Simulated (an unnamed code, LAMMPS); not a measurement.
**What do other settings change for amorphous poly(p-phenylene) (as short chains C38H30) at 300 K (136 atoms)?**

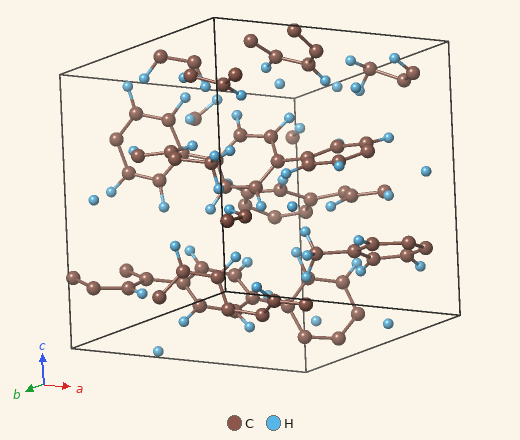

The cell (carbon brown, hydrogen blue). Bonds to atoms that aren't drawn are left out. Some periodic images of atoms are drawn too.

Density of this cell: 1.20 g/cm³. The cell holds 136 atoms: 76 C and 60 H. Its edges and angles: a = 11.044 Å, b = 11.044 Å, c = 11.044 Å, α = 90.0°, β = 90.0°, γ = 90.0°. 2 poly(p-phenylene) chains of 6 units with methyl end groups placed at random, at 1.2 g/cm³; overlaps pushed apart, then 20 ps at 800 K with MMFF94 bonds, angles, torsions, charges and radii (Halgren, J. Comput. Chem. 17, 490 (1996)) in harmonic and 12-6 forms. Snapshot after 30 ps at 300 K and fixed volume.

Geometry: as built.

Reference run: Kohn-Sham DFT, PBE+D4, PAW (set soft_2), plane waves (unnamed code), cutoff 420 eV, Γ point, fixed occupations.

| Property | Result |
| --- | --- |
| r.m.s. force component | 0.9934 eV/Å |
| pressure | 4.631 GPa |
| gap (highest filled to lowest empty level) | 2.525 eV |
| SCF cycles | 9 |
| time | 25 s on 4 threads of Arm Neoverse V1, shared host |

**Question.** The same geometry is run again with each of these changes. How far do the results move, and how long does each run take?
- dispersion D3(BJ)
- cutoff 300 eV
- own harder PAW set (820 eV)
- cutoff 500 eV
- functional RPBE+D4
- k-mesh 2×2×2
- functional HSE06+D4
- support functions low
- basis.precision = "f64" and scf.eigensolver.kind = "davidson"

Each row is set against the plane-wave reference (Kohn-Sham DFT, PBE+D4, PAW (set soft_2), plane waves; r.m.s. force component 0.993 eV/Å). Energies are set beside the reference only for runs with its functional, potentials and electron count. The program adds a Pulay correction for the finite basis to its stress, so pressure follows the cutoff otherwise than in a code without one. Times are for 4 threads of Arm Neoverse V1, shared host. The reference's time includes ELF and grids, which some other runs skip.

```
                                                          run  Δ force, r.m.s. (meV/Å)  share of r.m.s. force (%)  Δ energy (meV/atom)  Δ pressure (GPa)  Δ gap (eV)  cycles     time  host memory (GiB)
                                                    reference                        -                          -                    -                 -           -       9     25 s                1.4
                                            dispersion D3(BJ)                     13.9                       1.40                    -             0.115           0       9     21 s                1.4
                                                cutoff 300 eV                     63.9                       6.43                 87.3              1.15      0.0052       9     16 s                1.0
                                  own harder PAW set (820 eV)                     4.13                      0.416                    -           -0.0309     -0.0014      11     64 s                3.4
                                                cutoff 500 eV                     3.82                      0.384                -2.55           -0.0105     -2.0e-4       9     29 s                1.8
                                           functional RPBE+D4                     67.8                       6.82                    -             0.448      0.0205       9     24 s                1.4
                                                 k-mesh 2×2×2                     6.48                      0.652              -0.0081            0.0058      -0.105       9  3.4 min                5.6
                                          functional HSE06+D4                      145                       14.6                    -             -2.76       0.754      17  5.1 min                3.4
                                        support functions low                     4.74                      0.477                -3.58           -0.0256      1.0e-4      10  1.7 min                2.0
basis.precision = "f64" and scf.eigensolver.kind = "davidson"                    0.011                     0.0011                    0                 0           0       9     53 s                1.5
```

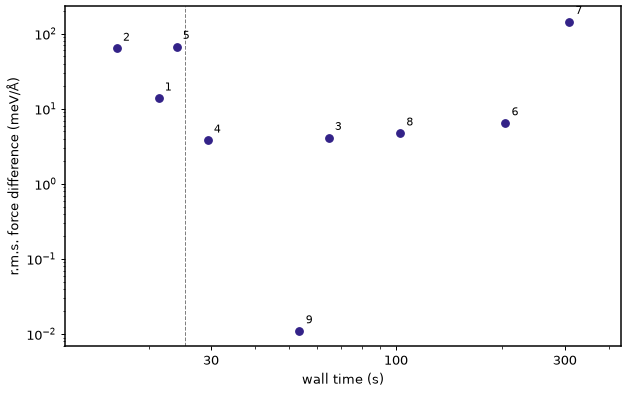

Force difference from the reference against wall time; the dashed line marks the reference's time. Points: 1 dispersion D3(BJ); 2 cutoff 300 eV; 3 own harder PAW set (820 eV); 4 cutoff 500 eV; 5 functional RPBE+D4; 6 k-mesh 2×2×2; 7 functional HSE06+D4; 8 support functions low; 9 basis.precision = "f64" and scf.eigensolver.kind = "davidson".

Among the changes of functional, dispersion, potentials or spin set against this reference, functional HSE06+D4 moves the forces most, by 145 meV/Å r.m.s. (15 %). Among numerical settings the force difference runs from 0.011 meV/Å (basis.precision = "f64" and scf.eigensolver.kind = "davidson") to 64 meV/Å (cutoff 300 eV). At 136 atoms the run with support functions low takes roughly 4.1 times the time of plane waves (whose run also made extra analyses, so the like-for-like ratio is larger), in 10 SCF cycles against 9. Differences between support functions and plane waves include what basis error the plane-wave run still has. The gap changes by +0.75 eV with HSE06 (besides, the parameters of the dispersion term change with the functional). 

[Logs are printed without paths, hosts, clocks, repeated set-up lines and the standing remarks that a program may print on its own settings, such as how far it seeks lower states.]

[Hosts, paths, dates, database ids (printed as entryN), source tags and the programs' standing remarks are cut or masked in the printed files.]

[The MMFF94 radii named for the starting cell were scaled by 0.96; in molecules described by MMFF94, hydrogen bound to N, O or S took a small fixed 12-6 site in their place.]
